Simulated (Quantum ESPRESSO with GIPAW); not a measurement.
# Reading a static ³¹P powder pattern: Ca₃(PO₄)₂

Ca₃(PO₄)₂, monoclinic, space group C2 (No. 5). The magnetic shielding tensors come from a GIPAW calculation (PBEsol, Quantum ESPRESSO), after the atoms had been relaxed in the given cell. Shifts (zero: 85 % H₃PO₄ in water) follow from the shieldings by a line fitted to 9 measured values of other solids, which scatter about it by 1.1 ppm. The plot shows what one of the P sites, P(1), would give in a powder that doesn't spin, from the shielding tensor alone; couplings to other nuclei are left out, and 1.2 ppm of broadening is added. The tensor is scaled by the slope of the line, as the shift is.

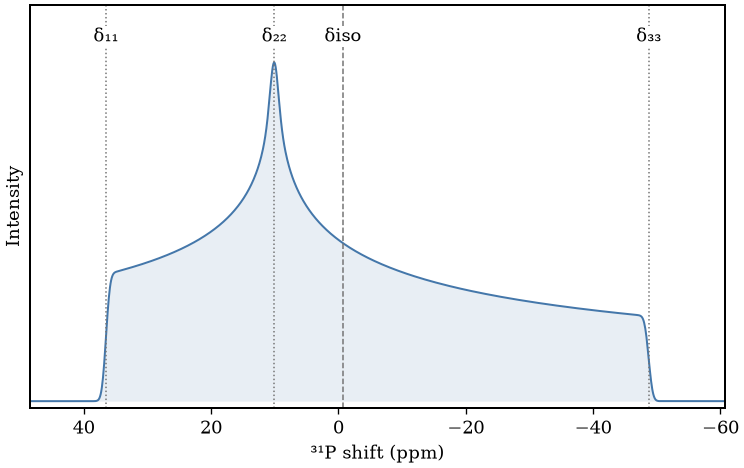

P(1) has four O at 1.52 to 1.59 Å, none of them bridging. The pattern begins at δ₁₁ = 36.5 ppm, peaks at δ₂₂ = 10.1 ppm and ends at δ₃₃ = −48.7 ppm: the shifts with the field along each of the tensor's own axes. The span is 85.2 ppm; the mean of the three, −0.7 ppm, is where the line stands under fast magic-angle spinning. The run says nothing on whether this crystal structure is the stable one.

Measured cost of this study's runs, whether or not they are used above (PBEsol, Ca3P2O8, 13 atoms, k-mesh 4×4×3, cutoff 55 Ry), all on 4 MPI ranks of Arm Neoverse V1, shared host:

| program | run | wall time |
| --- | --- | --- |
| Quantum ESPRESSO's pw.x | SCF | 6.2 min |
| Quantum ESPRESSO's gipaw.x | NMR shieldings | 31 min |

Each time is that of one step. Some steps read the files of earlier runs, which need not all be listed here.

[This study's Quantum ESPRESSO runs used a patched development version (8.0dev).]
